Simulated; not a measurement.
# SrCaI4: a test of stability by relaxation, part 2 of 3

Aim: for SrCaI4, relax the cell and break the symmetry and see whether a relaxation comes back.

DFT LDA, scalar-relativistic, plane waves, PAW. The steps go on from the part before.

**3. The relaxation**

Contents of input.yaml:

```yaml
crystal:
  lattice:
    - [5.398288, -5.400188, 0.0]
    - [5.398288, 5.400188, 0.0]
    - [0.0, 0.0, 4.787731]
  atoms:
    - { symbol: Sr, position: [0.0, 0.0, 0.0] }
    - { symbol: Ca, position: [0.5, 0.5, 0.5] }
    - { symbol: I, position: [0.207301, 0.207301, 0.5] }
    - { symbol: I, position: [0.692242, 0.307758, 0.0] }
    - { symbol: I, position: [0.307758, 0.692242, 0.0] }
    - { symbol: I, position: [0.792699, 0.792699, 0.5] }
basis:
  ecutwfc: 420
kpoints:
  mp_grid: { grid: [4, 4, 6] }
hamiltonian:
  xc: lda
scf:
  occupations: { method: gaussian, width: 0.02 }
output:
  forces: true
  stress: true
  eigenvalues: true
relax:
  adjacent_minimum: "off"
  f_tol: 0.005
  max_steps: 80
  cell: { stress_tol: 0.05 }
```

The run is started by

```sh
> dft run input.yaml --threads 1 --pin off --max-ram 2560MiB --backend cpu --events-out ev --progress --plain --runs-dir out
```

Output:

```text
Warning: RAYON_NUM_THREADS=1 ignored (pool sized by the plan → 1); use --threads N
Engine: dft, aarch64-unknown-linux-gnu
Pseudopotentials: kind: paw
Pseudopotential: Sr, paw, valence charge 10, recommended cutoff 420 eV (normal), Sr.paw
Pseudopotential: Ca, paw, valence charge 10, recommended cutoff 420 eV (normal), Ca.paw
Pseudopotential: I, paw, valence charge 17, recommended cutoff 420 eV (normal), I.paw
Functional definition: SPW92
  exchange = slater_x
  correlation = pw_c
Crystal: 6 atoms, lattice volume = 279.142 Å³
Basis set: ecut = 420 eV, 5421 PW (Γ)
Bands: 53, of which v1, the nominal top of the filled ones, is band 44 counted from 1 (43 counted from 0)
Symmetry: 8 space group operations
Space group: Cmmm (ITA 65), of the structure as read, at distance tolerance 6.5e-5 Å
k-points: 28 of 96
Non-local potential: Sr, projectors of the file, l = 0: 3, l = 1: 2, l = 2: 2
Non-local potential: Ca, projectors of the file, l = 0: 3, l = 1: 2, l = 2: 2
Non-local potential: I, projectors of the file, l = 0: 2, l = 1: 2, l = 2: 2, l = 3: 2
PAW form: soft (Blöchl's): semilocal exchange-correlation on the pseudo side does not see the compensation charge
PAW frozen core: Sr, regenerated for the run's functional, and the local potential with it (the file was generated under x = pbe(κ = 0.804, μ = 0.2195149727645171), c = pbe(β = 0.06672455060314922))
PAW frozen core: Ca, regenerated for the run's functional, and the local potential with it (the file was generated under x = pbe(κ = 0.804, μ = 0.2195149727645171), c = pbe(β = 0.06672455060314922))
PAW frozen core: I, regenerated for the run's functional, and the local potential with it (the file was generated under x = pbe(κ = 0.804, μ = 0.2195149727645171), c = pbe(β = 0.06672455060314922))
PAW one-centre angular grid: Sr, 110 points (default); XC on 64 Gauss nodes
PAW one-centre angular grid: Ca, 110 points (default); XC on 64 Gauss nodes
PAW one-centre angular grid: I, 590 points (default); XC on 64 Gauss nodes
Initial density: superposition of atomic densities (neutral atoms: chi_scale 0, normalization atom), corrected by the library's trained network
Initial wavefunctions: pseudopotential atomic-orbital guess
Functional: x = slater, c = lda
SCF iter   1: F=—  HF=-34649.921598 eV  |F-HF|=—  |Δ(HF+E_count)|=         —  Δρ=3.87e-3  dr2=2.09e-2  ethr=1.77e-3  ⟨swp⟩=13.2  Hψ=8415  notcnv=0  defer=2
preconditioner: auto → Resta (q_TF=auto, 2.251 Å⁻¹)  ε∞=3.3  [insulator: Δε(μ)=3.240 eV  Ē_g=8.358 eV  σ=0.020 eV  W_gap=1.00  n_scr=46 (ndim 8)  ℏωp=12.6 eV  f_vac=0.174  D(μ)=0.00/eV (n_scr^D=0)  ε∞_Penn≈3.3]
SCF iter   2: F=—  HF=-34649.921771 eV  |F-HF|=—  |Δ(HF+E_count)|=   1.74e-4  Δρ=2.14e-3  dr2=8.14e-3  ethr=2.37e-5  ⟨swp⟩=3.4  Hψ=2338  notcnv=0  defer=70
SCF iter   3: F=—  HF=-34649.921386 eV  |F-HF|=—  |Δ(HF+E_count)|=   3.86e-4  Δρ=4.39e-4  dr2=1.10e-3  ethr=9.25e-6  ⟨swp⟩=4.3  Hψ=3038  notcnv=0  defer=70
SCF iter   4: F=—  HF=-34649.921009 eV  |F-HF|=—  |Δ(HF+E_count)|=   3.77e-4  Δρ=1.53e-4  dr2=9.59e-5  ethr=1.25e-6  ⟨swp⟩=2.4  Hψ=2338  notcnv=0  defer=70
SCF iter   5: F=—  HF=-34649.921148 eV  |F-HF|=—  |Δ(HF+E_count)|=   1.39e-4  Δρ=3.04e-5  dr2=4.39e-6  ethr=1.09e-7  ⟨swp⟩=3.0  Hψ=2900  notcnv=0  defer=75
SCF iter   6: F=—  HF=-34649.921150 eV  |F-HF|=—  |Δ(HF+E_count)|=   2.25e-6  Δρ=1.14e-5  dr2=5.56e-7  ethr=4.98e-9  ⟨swp⟩=3.0  Hψ=2464  notcnv=0  defer=75
SCF iter   7: F=-34649.921150 eV  HF=-34649.921150 eV  |F-HF|=4.51e-8  |Δ(HF+E_count)|=   5.08e-8  Δρ=3.30e-6  dr2=9.72e-8  ethr=1.14e-10  ⟨swp⟩=13.5  Hψ=7234  notcnv=0
SCF 1 converged in 7 iterations: F = -34649.921150 eV  dr2 = 9.72e-8
relax step   1: F+E_penalty+E_count = -34649.92115021 eV  Δ(F+E_penalty+E_count) = +0.000e0 eV  max|allowed force component| = 1.151e-1 eV/Å  Δτ_max = 0.0000 Å  P = -2.048 GPa  Ω = 279.142 Å³  (7 SCF iters, dr2 threshold 1.00e-7 eV, accepted)
Crystal: 6 atoms, lattice volume = 258.903 Å³
Basis set: ecut = 420 eV, 5055 PW (Γ)
Initial density: handed on by an earlier stage of this run
Initial wavefunctions: those handed on with the density
iter 1 solved again at ethr=1.08e-4 eV; its pass at ethr=3.10e-3 eV (dr2=9.46e-2 eV) is discarded
SCF iter   1: F=—  HF=-34650.141639 eV  |F-HF|=—  |Δ(HF+E_count)|=         —  Δρ=3.23e-3  dr2=9.60e-2  ethr=1.08e-4  ⟨swp⟩=3.0  Hψ=7790  notcnv=0
preconditioner: auto → Resta (q_TF=auto, 2.279 Å⁻¹)  ε∞=3.4  [insulator: Δε(μ)=3.058 eV  Ē_g=8.437 eV  σ=0.020 eV  W_gap=1.00  n_scr=46 (ndim 8)  ℏωp=13.1 eV  f_vac=0.129  D(μ)=0.00/eV (n_scr^D=0)  ε∞_Penn≈3.4]
SCF iter   2: F=—  HF=-34650.110756 eV  |F-HF|=—  |Δ(HF+E_count)|=   3.09e-2  Δρ=1.51e-3  dr2=2.31e-2  ethr=1.08e-4  ⟨swp⟩=4.1  Hψ=2577  notcnv=0
SCF iter   3: F=—  HF=-34650.101217 eV  |F-HF|=—  |Δ(HF+E_count)|=   9.54e-3  Δρ=4.38e-4  dr2=1.31e-3  ethr=2.62e-5  ⟨swp⟩=4.6  Hψ=2769  notcnv=0
SCF iter   4: F=—  HF=-34650.100817 eV  |F-HF|=—  |Δ(HF+E_count)|=   4.00e-4  Δρ=1.22e-4  dr2=8.93e-5  ethr=1.49e-6  ⟨swp⟩=2.3  Hψ=2189  notcnv=0
SCF iter   5: F=—  HF=-34650.100956 eV  |F-HF|=—  |Δ(HF+E_count)|=   1.39e-4  Δρ=4.07e-5  dr2=8.26e-6  ethr=1.01e-7  ⟨swp⟩=2.3  Hψ=2218  notcnv=0
SCF iter   6: F=—  HF=-34650.100959 eV  |F-HF|=—  |Δ(HF+E_count)|=   2.56e-6  Δρ=1.78e-5  dr2=1.18e-6  ethr=9.38e-9  ⟨swp⟩=2.0  Hψ=2691  notcnv=0
SCF iter   7: F=-34650.100959 eV  HF=-34650.100959 eV  |F-HF|=2.22e-8  |Δ(HF+E_count)|=   1.41e-7  Δρ=3.71e-6  dr2=6.09e-8  ethr=6.82e-10  ⟨swp⟩=9.5  Hψ=6572  notcnv=0
SCF 2 converged in 7 iterations: F = -34650.100959 eV  dr2 = 6.09e-8
relax step   2: F+E_penalty+E_count = -34650.10095870 eV  Δ(F+E_penalty+E_count) = -1.798e-1 eV  max|allowed force component| = 3.855e-2 eV/Å  Δτ_max = 0.0126 Å  P = -0.629 GPa  Ω = 258.903 Å³  energy of the carried Pulay correction = +2.451e-3 eV  (7 SCF iters, dr2 threshold 6.00e-7 eV, accepted)
Crystal: 6 atoms, lattice volume = 249.801 Å³
Basis set: ecut = 420 eV, 4899 PW (Γ)
iter 1 solved again at ethr=2.25e-5 eV; its pass at ethr=3.10e-3 eV (dr2=1.98e-2 eV) is discarded
SCF iter   1: F=—  HF=-34650.125161 eV  |F-HF|=—  |Δ(HF+E_count)|=         —  Δρ=1.68e-3  dr2=2.01e-2  ethr=2.25e-5  ⟨swp⟩=3.6  Hψ=7645  notcnv=0
preconditioner: auto → Resta (q_TF=auto, 2.293 Å⁻¹)  ε∞=3.4  [insulator: Δε(μ)=3.126 eV  Ē_g=8.646 eV  σ=0.020 eV  W_gap=1.00  n_scr=46 (ndim 8)  ℏωp=13.3 eV  f_vac=0.122  D(μ)=0.00/eV (n_scr^D=0)  ε∞_Penn≈3.4]
SCF iter   2: F=—  HF=-34650.118626 eV  |F-HF|=—  |Δ(HF+E_count)|=   6.53e-3  Δρ=8.21e-4  dr2=4.96e-3  ethr=2.25e-5  ⟨swp⟩=4.1  Hψ=2505  notcnv=0
SCF iter   3: F=—  HF=-34650.116608 eV  |F-HF|=—  |Δ(HF+E_count)|=   2.02e-3  Δρ=2.13e-4  dr2=2.63e-4  ethr=5.64e-6  ⟨swp⟩=3.6  Hψ=2537  notcnv=0
SCF iter   4: F=—  HF=-34650.116672 eV  |F-HF|=—  |Δ(HF+E_count)|=   6.46e-5  Δρ=5.72e-5  dr2=1.87e-5  ethr=2.99e-7  ⟨swp⟩=2.1  Hψ=2125  notcnv=0
SCF iter   5: F=—  HF=-34650.116672 eV  |F-HF|=—  |Δ(HF+E_count)|=   3.79e-7  Δρ=2.06e-5  dr2=2.06e-6  ethr=2.13e-8  ⟨swp⟩=2.8  Hψ=2612  notcnv=0
SCF iter   6: F=-34650.116672 eV  HF=-34650.116672 eV  |F-HF|=2.65e-8  |Δ(HF+E_count)|=   3.72e-7  Δρ=7.90e-6  dr2=2.31e-7  ethr=6.82e-10  ⟨swp⟩=9.6  Hψ=6724  notcnv=0
SCF 3 converged in 6 iterations: F = -34650.116672 eV  dr2 = 2.31e-7
relax step   3: F+E_penalty+E_count = -34650.11667224 eV  Δ(F+E_penalty+E_count) = -1.571e-2 eV  max|allowed force component| = 2.399e-2 eV/Å  Δτ_max = 0.0240 Å  P = +0.160 GPa  Ω = 249.801 Å³  energy of the carried Pulay correction = +3.660e-3 eV  (6 SCF iters, dr2 threshold 6.00e-7 eV, accepted)
Crystal: 6 atoms, lattice volume = 251.686 Å³
Basis set: ecut = 420 eV, 4927 PW (Γ)
iter 1 solved again at ethr=8.85e-7 eV; its pass at ethr=3.10e-3 eV (dr2=7.79e-4 eV) is discarded
SCF iter   1: F=—  HF=-34650.117805 eV  |F-HF|=—  |Δ(HF+E_count)|=         —  Δρ=4.07e-4  dr2=9.00e-4  ethr=8.85e-7  ⟨swp⟩=2.9  Hψ=7335  notcnv=0
preconditioner: auto → Resta (q_TF=auto, 2.290 Å⁻¹)  ε∞=3.3  [insulator: Δε(μ)=3.251 eV  Ē_g=8.728 eV  σ=0.020 eV  W_gap=1.00  n_scr=46 (ndim 8)  ℏωp=13.2 eV  f_vac=0.130  D(μ)=0.00/eV (n_scr^D=0)  ε∞_Penn≈3.3]
SCF iter   2: F=—  HF=-34650.117521 eV  |F-HF|=—  |Δ(HF+E_count)|=   2.84e-4  Δρ=2.06e-4  dr2=2.21e-4  ethr=8.85e-7  ⟨swp⟩=2.0  Hψ=2022  notcnv=0
SCF iter   3: F=—  HF=-34650.117431 eV  |F-HF|=—  |Δ(HF+E_count)|=   9.01e-5  Δρ=4.71e-5  dr2=1.22e-5  ethr=2.52e-7  ⟨swp⟩=2.0  Hψ=1976  notcnv=0
SCF iter   4: F=—  HF=-34650.117575 eV  |F-HF|=—  |Δ(HF+E_count)|=   1.43e-4  Δρ=1.38e-5  dr2=9.11e-7  ethr=1.39e-8  ⟨swp⟩=2.0  Hψ=2106  notcnv=0
SCF iter   5: F=-34650.117575 eV  HF=-34650.117575 eV  |F-HF|=8.32e-9  |Δ(HF+E_count)|=   4.52e-8  Δρ=4.03e-6  dr2=7.46e-8  ethr=1.00e-10  ⟨swp⟩=7.9  Hψ=8016  notcnv=0
SCF 4 converged in 5 iterations: F = -34650.117575 eV  dr2 = 7.46e-8
relax step   4: F+E_penalty+E_count = -34650.11757462 eV  Δ(F+E_penalty+E_count) = -9.024e-4 eV  max|allowed force component| = 6.490e-3 eV/Å  Δτ_max = 0.0077 Å  P = -0.007 GPa  Ω = 251.686 Å³  energy of the carried Pulay correction = +3.404e-3 eV  (5 SCF iters, dr2 threshold 8.82e-8 eV, accepted)
Crystal: 6 atoms, lattice volume = 251.594 Å³
iter 1 solved again at ethr=5.13e-9 eV; its pass at ethr=3.10e-3 eV (dr2=4.52e-6 eV) is discarded
SCF iter   1: F=—  HF=-34650.117602 eV  |F-HF|=—  |Δ(HF+E_count)|=         —  Δρ=5.08e-5  dr2=4.20e-6  ethr=5.13e-9  ⟨swp⟩=4.4  Hψ=7685  notcnv=0
preconditioner: auto → Resta (q_TF=auto, 2.290 Å⁻¹)  ε∞=3.3  [insulator: Δε(μ)=3.231 eV  Ē_g=8.711 eV  σ=0.020 eV  W_gap=1.00  n_scr=46 (ndim 8)  ℏωp=13.2 eV  f_vac=0.129  D(μ)=0.00/eV (n_scr^D=0)  ε∞_Penn≈3.3]
SCF iter   2: F=—  HF=-34650.117601 eV  |F-HF|=—  |Δ(HF+E_count)|=   1.01e-6  Δρ=2.65e-5  dr2=1.04e-6  ethr=4.77e-9  ⟨swp⟩=3.0  Hψ=2703  notcnv=0
SCF iter   3: F=—  HF=-34650.117601 eV  |F-HF|=—  |Δ(HF+E_count)|=   2.73e-7  Δρ=3.84e-6  dr2=4.09e-8  ethr=1.18e-9  ⟨swp⟩=2.0  Hψ=1795  notcnv=0
SCF iter   4: F=-34650.117601 eV  HF=-34650.117601 eV  |F-HF|=5.38e-10  |Δ(HF+E_count)|=   2.77e-9  Δρ=1.04e-6  dr2=2.43e-9  ethr=2.99e-12  ⟨swp⟩=6.3  Hψ=8000  notcnv=0
SCF 5 converged in 4 iterations: F = -34650.117601 eV  dr2 = 2.43e-9
relax step   5: F+E_penalty+E_count = -34650.11760077 eV  Δ(F+E_penalty+E_count) = -2.615e-5 eV  max|allowed force component| = 2.102e-3 eV/Å  Δτ_max = 0.0019 Å  P = -0.002 GPa  Ω = 251.594 Å³  energy of the carried Pulay correction = +3.416e-3 eV  (4 SCF iters, dr2 threshold 2.63e-9 eV, accepted)
Initial wavefunctions: pseudopotential atomic-orbital guess (no wavefunctions were taken with the density)
iter 1 solved again at ethr=7.91e-7 eV; its pass at ethr=3.10e-3 eV (dr2=6.96e-4 eV) is discarded
SCF iter   1: F=—  HF=-34650.114477 eV  |F-HF|=—  |Δ(HF+E_count)|=         —  Δρ=7.90e-5  dr2=2.39e-6  ethr=7.91e-7  ⟨swp⟩=4.0  Hψ=11906  notcnv=0
preconditioner: auto → Resta (q_TF=auto, 2.290 Å⁻¹)  ε∞=3.3  [insulator: Δε(μ)=3.232 eV  Ē_g=8.711 eV  σ=0.020 eV  W_gap=1.00  n_scr=46 (ndim 8)  ℏωp=13.2 eV  f_vac=0.131  D(μ)=0.00/eV (n_scr^D=0)  ε∞_Penn≈3.3]
SCF iter   2: F=—  HF=-34650.114320 eV  |F-HF|=—  |Δ(HF+E_count)|=   1.58e-4  Δρ=3.82e-5  dr2=5.73e-7  ethr=2.72e-9  ⟨swp⟩=3.0  Hψ=3210  notcnv=0
SCF iter   3: F=—  HF=-34650.114320 eV  |F-HF|=—  |Δ(HF+E_count)|=   1.14e-7  Δρ=5.74e-6  dr2=1.69e-8  ethr=6.51e-10  ⟨swp⟩=2.0  Hψ=2689  notcnv=0
SCF iter   4: F=—  HF=-34650.114320 eV  |F-HF|=—  |Δ(HF+E_count)|=   5.19e-9  Δρ=7.68e-7  dr2=7.21e-10  ethr=1.92e-11  ⟨swp⟩=2.3  Hψ=1893  notcnv=0
SCF iter   5: F=-34650.114320 eV  HF=-34650.114320 eV  |F-HF|=4.37e-11  |Δ(HF+E_count)|=  9.46e-11  Δρ=1.29e-7  dr2=3.86e-11  ethr=1.00e-12  ⟨swp⟩=8.5  Hψ=7327  notcnv=0
SCF 6 converged in 5 iterations: F = -34650.114320 eV  dr2 = 3.86e-11
relax step   6: F+E_penalty+E_count = -34650.11431986 eV  Δ(F+E_penalty+E_count) = +3.281e-3 eV  max|allowed force component| = 2.091e-3 eV/Å  Δτ_max = 0.0000 Å  P = -0.006 GPa  Ω = 251.594 Å³  stress off target by 8.01e-3 GPa  SCF on the basis re-selected at this cell (its energy is not comparable with the rows above)  (5 SCF iters)
basis re-selected at this cell: Δ(F+E_penalty+E_count) = +3.281e-3 eV, ΔP = -0.004 GPa vs the last step (what re-selecting the basis moved, of the pressure what is left beyond the Pulay correction that the steps carried, after the strain that the cell walked since its last selection, with what the two solves' SCF thresholds leave and, on support functions, any second-order correction that the steps lacked; it is no measure of the basis error at this ecutwfc). The dense FFT grid was sized anew with the basis: this SCF ran on 50×50×32 points, the steps before it on 54×54×36, so part of this shift can come from that change (see relax.cell in the input reference). This SCF's stress stands 8.01e-3 GPa from its target on what of the cell is left free (relax.cell.stress_tol is 5.00e-2 GPa) and its largest allowed force component is 2.09e-3 eV/Å (relax.f_tol is 5.00e-3 eV/Å): within both
SCF converged after 5 iterations
Free energy (F): -34650.114320 eV
Harris-Foulkes:  -34650.114320 eV  (|F-HF|=4.37e-11)
Internal energy: -34650.114320 eV  (E = F + TS)
E sigma→0 (E₀):  -34650.114320 eV
Fermi energy:    5.617839 eV
--- Per-component energies (eV) ---
  E_band       = -1882.844320
  E_kinetic    = 1283.908744
  E_local      = -10285.938955  (includes V_loc(G=0)·N_el)
  E_nonlocal   = -67.268619
  E_hartree    = 4913.930313
  E_xc         = -816.996266
  E_vxc        = -847.854201  (∫ρ·V_xc dr)
  E_paw        = -22056.285217  (= ΣΔE_a)
  E_vpaw       = -1793.551627  (= ΣTr[D̂ρ^β])
  E_aug_tail   = 0.000233  (compensation charges beyond the density's cutoff)
  E_ewald      = -7625.166714
  E_core_change = 3.702161  (= ΣΔE_core)
  E_smearing   = -0.000000  (= −TS)
  E_closure    = 0.000000  (closes the sum)
  Σ components = -34650.114320   (vs F -34650.114320, Δ=0.00e0)
--- Forces (eV/Å), atoms counted from 1 ---
  atom   1  Sr     0.00000000     0.00000000     0.00000000
  atom   2  Ca     0.00000000     0.00000000     0.00000000
  atom   3  I      0.00096623     0.00000000     0.00000000
  atom   4  I      0.00000000     0.00209057     0.00000000
  atom   5  I      0.00000000    -0.00209057     0.00000000
  atom   6  I     -0.00096623     0.00000000     0.00000000
  max |Σ_I F_I| component: 2.17e-19 eV/Å
--- Stress (GPa, compression-positive) ---
       -0.004416       0.000000       0.000000
        0.000000      -0.005102       0.000000
        0.000000       0.000000      -0.008008
  P = ⅓ Tr σ = -0.0058 GPa (-0.058 kbar)
--- Band table (eV; the first three rows and the last of 28) ---
  k-point 0: bands = ["-39.5424", "-39.5421", "-39.5396", "-39.5396", "-39.5332", "-39.5330", "-39.5318", "-39.5311", "-39.5030", "-39.5030", "-39.4836", "-39.4834", "-39.4757", "-39.4757", "-39.4731", "-39.4731", "-39.4730", "-39.4730", "-39.4645", "-39.4642", "-35.5506", "-30.0203", "-16.8341", "-16.8264", "-16.8151", "-12.1484", "-12.1367", "-12.1032", "-7.7213", "-7.2714", "-7.2014", "-7.1946", "0.7348", "1.8549", "1.9891", "2.1590", "2.4681", "2.6504", "2.6748", "2.6788", "3.5577", "3.7133", "3.7434", "4.0021", "7.2336", "7.7871", "7.8664", "8.2234", "8.2887", "8.6129", "9.0286", "9.1213", "9.4065"]
  k-point 1: bands = ["-39.5424", "-39.5421", "-39.5397", "-39.5396", "-39.5333", "-39.5330", "-39.5318", "-39.5311", "-39.5030", "-39.5030", "-39.4835", "-39.4834", "-39.4757", "-39.4757", "-39.4731", "-39.4731", "-39.4730", "-39.4729", "-39.4644", "-39.4642", "-35.5504", "-30.0197", "-16.8337", "-16.8242", "-16.8224", "-12.1356", "-12.1352", "-12.1348", "-7.6470", "-7.2494", "-7.2230", "-7.1948", "0.8753", "1.9865", "2.0020", "2.0750", "2.3709", "2.3775", "2.6866", "2.7412", "3.0460", "3.5429", "3.6102", "3.8696", "7.6835", "7.9743", "8.2032", "8.2494", "8.3646", "8.5556", "9.3429", "9.7506", "9.7530"]
  k-point 2: bands = ["-39.5424", "-39.5421", "-39.5397", "-39.5396", "-39.5334", "-39.5330", "-39.5317", "-39.5311", "-39.5030", "-39.5030", "-39.4835", "-39.4834", "-39.4757", "-39.4757", "-39.4731", "-39.4731", "-39.4729", "-39.4729", "-39.4644", "-39.4642", "-35.5499", "-30.0185", "-16.8370", "-16.8330", "-16.8197", "-12.1963", "-12.1322", "-12.1096", "-7.4762", "-7.2669", "-7.2261", "-7.1952", "1.2199", "1.8178", "2.0509", "2.1307", "2.2209", "2.2254", "2.3600", "2.6636", "2.7518", "3.2741", "3.2874", "3.4720", "8.1948", "8.3348", "8.4445", "8.4890", "8.5698", "9.2188", "9.2491", "9.7414", "9.7601"]
  k-point 27: bands = ["-39.5424", "-39.5421", "-39.5397", "-39.5396", "-39.5335", "-39.5331", "-39.5317", "-39.5310", "-39.5030", "-39.5030", "-39.4835", "-39.4834", "-39.4757", "-39.4757", "-39.4732", "-39.4731", "-39.4729", "-39.4729", "-39.4643", "-39.4642", "-35.5496", "-30.0179", "-16.8443", "-16.8327", "-16.8175", "-12.2260", "-12.1311", "-12.0966", "-7.3371", "-7.3065", "-7.2306", "-7.2095", "1.1309", "1.1769", "1.6492", "1.7227", "2.4567", "2.4611", "2.5894", "2.8625", "3.2810", "3.3396", "3.5129", "3.6147", "8.0641", "8.1406", "8.2584", "8.4113", "8.4791", "8.9847", "9.0077", "9.3862", "9.4621"]
--- Relaxed structure (5 steps of the walk, 5 accepted, 1 SCFs on fresh bases) ---
  F+E_penalty+E_count = -34650.11431986 eV   max|allowed force component| = 2.091e-3 eV/Å   (the final SCF, on the basis selected at the relaxed cell)
  cell:  # Å, volume = 251.5936 Å³
    - [5.211603427519042, -5.197505019079795, 0.0]
    - [5.211603427519042, 5.197505019079795, 0.0]
    - [0.0, 0.0, 4.6441186509920165]
  atoms:
    - { symbol: Sr, position: [-8.031789799367147e-20, 2.6760070154647747e-20, 0.0] }
    - { symbol: Ca, position: [0.5, 0.5, 0.5] }
    - { symbol: I, position: [0.20771900620036235, 0.20771900620036235, 0.5] }
    - { symbol: I, position: [0.6924938658054374, 0.30750613419456263, 0.0] }
    - { symbol: I, position: [0.30750613419456263, 0.6924938658054374, 0.0] }
    - { symbol: I, position: [0.7922809937996377, 0.7922809937996377, 0.5] }
```

It took 2.6 min on 1 thread of Arm Neoverse V1, shared host; peak memory 0.62 GiB.

Step by step:

```csv
step,energy from step 1 (eV/cell),largest force component (eV/Å),pressure (GPa),volume (Å³)
1,0.0000,0.1151,-2.05,279.14
2,-0.1798,0.0385,-0.63,258.90
3,-0.1955,0.0240,0.16,249.80
4,-0.1964,0.0065,-0.01,251.69
5,-0.1965,0.0021,0.00,251.59
6,-0.1932,0.0021,-0.01,251.59
```

Step 1 is the start. Step 6 repeats the geometry before it on a plane-wave basis chosen anew for that cell, so its energy need not be comparable with the rows above.

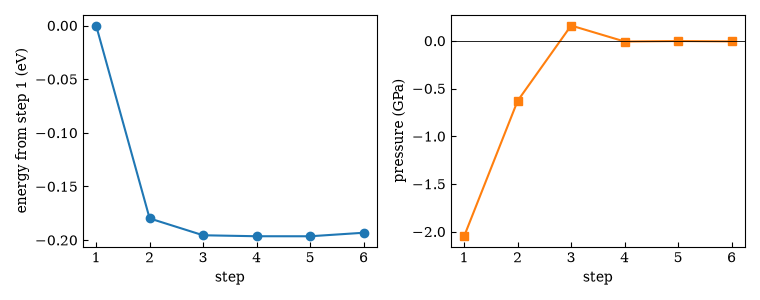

Energy and pressure along the relaxation.

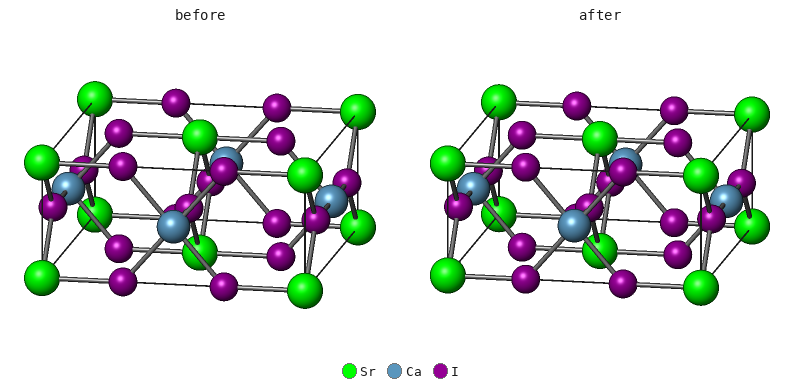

The structure before (left) and after (right) the relaxation, drawn at the same scale.

Lengths and angles in the start's conventional setting:

|  | before | after | change |
| --- | --- | --- | --- |
| a (Å) | 10.797 | 10.423 | -3.5 % |
| b (Å) | 10.800 | 10.395 | -3.8 % |
| c (Å) | 4.788 | 4.644 | -3.0 % |
| volume (Å³/atom) | 46.52 | 41.93 | -9.9 % |
| shortest distance (Å) | 3.160 | 3.047 | -3.6 % |
| space group (0.01 Å) | Cmmm | Cmmm | same |

The run keeps the 8 symmetry operations of the start, so it could not have lowered the symmetry.

[end of part 2 of 3]
